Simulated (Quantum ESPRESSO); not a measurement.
# HfS₂: infrared lines

HfS₂ (space group P3̄m1, No. 164), a = 3.651 Å and c = 6.714 Å. Zone-centre modes computed with PBE in Quantum ESPRESSO (a plane-wave cutoff of 789 eV and 9 × 9 × 4 k-points), at the computed lattice constants. Each line is drawn with a width of 10 cm⁻¹, chosen for the plot; the lines are those of transverse modes, and the longitudinal ones of polar modes lie higher.

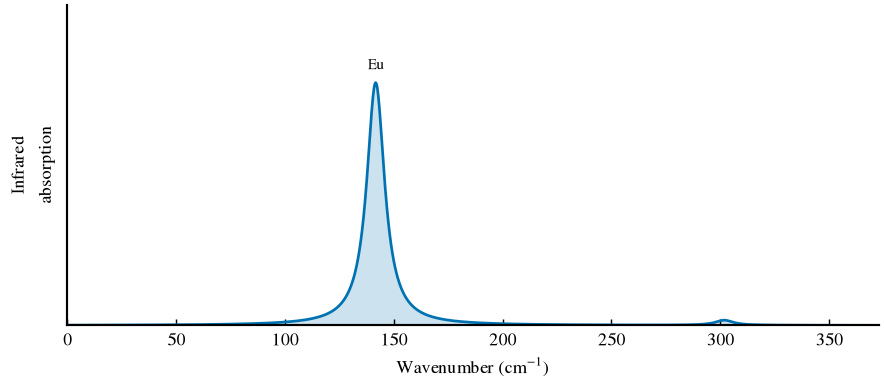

Of the 9 modes at the zone centre three are acoustic. The other 6 lie at four frequencies. In the infrared spectrum the Eu mode at 141.7 cm⁻¹ stands out.

| frequency (cm⁻¹) | modes | symmetry | infrared (strongest = 100) |
| --- | --- | --- | --- |
| 141.7 | 2 | Eu | 100 |
| 249.8 | 2 | Eg | 0 |
| 301.8 | 1 | A2u | 2.1 |
| 314.9 | 1 | A1g | 0 |

Its layers are held together partly by dispersion forces, which PBE leaves out, so spacings and soft modes between them are uncertain.

Wall times in the study that this comes from, which may hold more runs than are used here (PBE, HfS2, 3 atoms, k-mesh 9×9×4, cutoff 58 Ry), on shared hosts:

| program | run | hardware | wall time |
| --- | --- | --- | --- |
| Quantum ESPRESSO's pw.x | SCF | 4 MPI ranks of Intel Xeon at 2.70GHz | 32 s |
| Quantum ESPRESSO's ph.x | phonons by linear response | 4 MPI ranks of Intel Xeon at 2.70GHz | 8.3 min |
| Quantum ESPRESSO's dynmat.x | zone-centre modes, IR and Raman | 1 thread of Intel Xeon at 2.70GHz | 0.71 s |

Each time is that of one step. Some steps read the files of earlier runs, which need not all be listed here.

[This study's Quantum ESPRESSO runs used version 7.5.]
